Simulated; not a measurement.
# Counting the atoms in a cell of MgO

Periclase (MgO), cubic, space group Fm3̄m (No. 225), with a = 4.214 Å. Cell and atoms were relaxed with PBEsol.

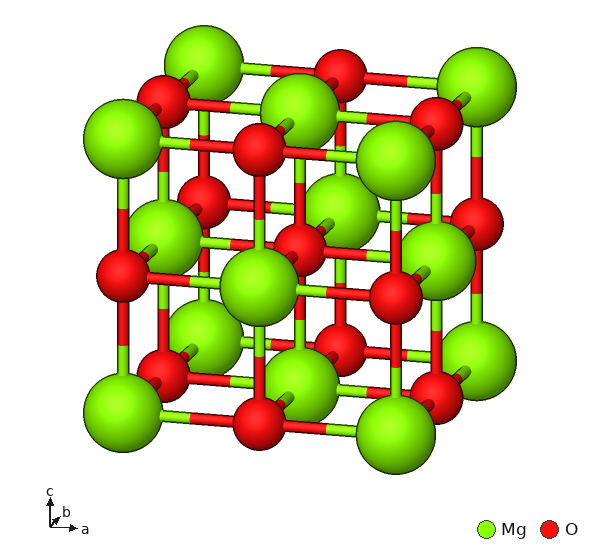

The picture shows more atoms than one cell owns: a corner is shared by eight cells, an edge by four and a face by two. That gives:

| element | place | drawn | share of each | atoms |
| --- | --- | --- | --- | --- |
| Mg | at a corner | 8 | 1/8 | 1 |
| Mg | on a face | 6 | 1/2 | 3 |
| O | on an edge | 12 | 1/4 | 3 |
| O | inside | 1 | 1 | 1 |

So the cell holds 4 Mg and 4 O, which is four formula units of MgO.

Its volume is 74.82 Å³ and the atoms in it weigh 161.22 u, so the density is 161.22 × 1.6605 / 74.82 = 3.58 g/cm³.

Cost of the run (cell relaxation, PBEsol, MgO, 2 atoms, k-mesh 8×8×8, cutoff 1142.9 eV): 1.3 s of wall time on 4 threads of Intel Xeon Platinum 8559C (Emerald Rapids), shared host.
